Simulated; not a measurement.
# Neighbours in CdF₂, shell by shell

CdF₂, cubic, space group Fm3̄m (No. 225); a = 5.481 Å. The picture shows the structure after relaxing cell and atoms with PBE.

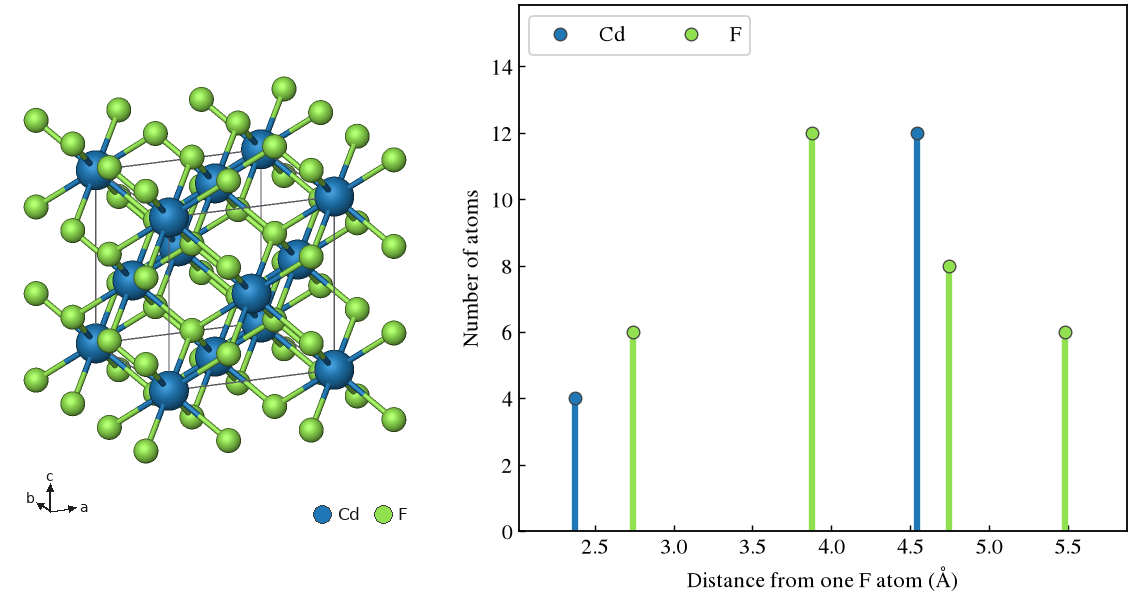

Counting outward from one F, the atoms come in shells: 4 Cd at 2.37 Å, 6 F at 2.74 Å, 12 F at 3.88 Å and 12 Cd at 4.54 Å. These are the distances at which a pair distribution function of the crystal peaks. The nearest other F atoms lie 2.74 Å away, 1.15 times as far as the first shell.

| distance (Å) | element | atoms |
| --- | --- | --- |
| 2.374 | Cd | 4 |
| 2.741 | F | 6 |
| 3.876 | F | 12 |
| 4.545 | Cd | 12 |
| 4.747 | F | 8 |
| 5.481 | F | 6 |

Cost of the run (cell relaxation, PBE, CdF2, 3 atoms, k-mesh 8×8×8, cutoff 420 eV): 0.97 s of wall time on 4 threads of Arm Neoverse V2, shared host.
